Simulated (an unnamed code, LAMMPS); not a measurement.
## Aqueous Zn2+ and I-, 1.6 mol of salt per kg of water at 300 K (213 atoms): a reference run and its variants

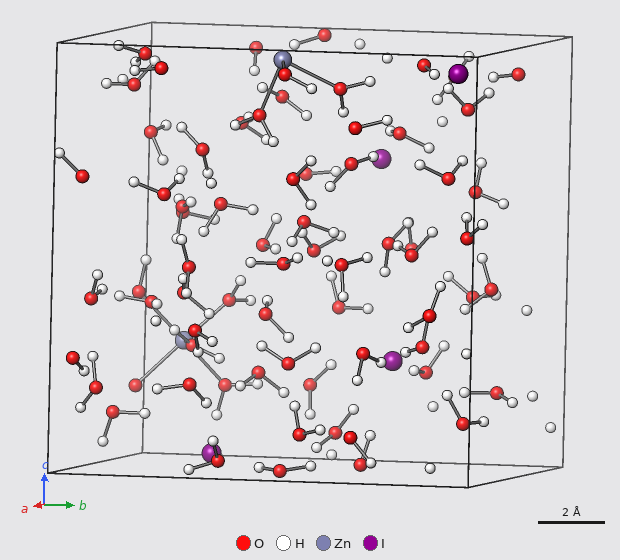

The cell (oxygen red, hydrogen white, zinc blue, iodine purple). Bonds to atoms that aren't drawn are left out. Some periodic images of atoms are drawn too.

Density of this cell: 1.39 g/cm³. The cell holds 213 atoms: 69 O, 138 H, 2 Zn and 4 I. Its edges and angles: a = 13.096 Å, b = 13.096 Å, c = 13.096 Å, α = 90.0°, β = 90.0°, γ = 90.0°. 69 H2O, 2 Zn2+, 4 I- placed at random, at 1.39 g/cm³; overlaps pushed apart, then 10 ps at 420 K with divalent ions of Li, Roberts, Chakravorty and Merz (J. Chem. Theory Comput. 9, 2733 (2013)); Joung-Cheatham ions (J. Phys. Chem. B 112, 9020 (2008)); SPC/E water (Berendsen, Grigera and Straatsma, J. Phys. Chem. 91, 6269 (1987)). Snapshot after 20 ps at 300 K and fixed volume.

Geometry: as built.

Reference run: Kohn-Sham DFT, PBE+D4, PAW (set soft_2, large core), plane waves (unnamed code), cutoff 420 eV, Γ point, fermi-dirac smearing of 0.05 eV.

* r.m.s. force component: 0.6116 eV/Å
* pressure: -1.077 GPa
* gap (highest filled to lowest empty level): 3.001 eV
* SCF cycles: 13
* time: 12 s on 8 threads of AMD EPYC 9R45, shared host

Variants, in no order:
A. dispersion D3(BJ)
B. functional PBEsol+D4
C. support functions medium
D. functional r2SCAN+D4 (small core, 500 eV)

Q: Order the variants from the smallest to the largest r.m.s. change of the forces.

A, C, B, D.

```
                                     variant  Δ force, r.m.s. (meV/Å)  share of r.m.s. force (%)
                        A. dispersion D3(BJ)                     5.66                      0.925
                 C. support functions medium                     12.1                       1.98
                     B. functional PBEsol+D4                      118                       19.2
D. functional r2SCAN+D4 (small core, 500 eV)                      255                       41.6
```

[Logs are printed without paths, hosts, clocks, repeated set-up lines and the standing remarks that a program may print on its own settings, such as how far it seeks lower states.]

[Hosts, paths, dates, database ids (printed as entryN), source tags and the programs' standing remarks are cut or masked in the printed files.]
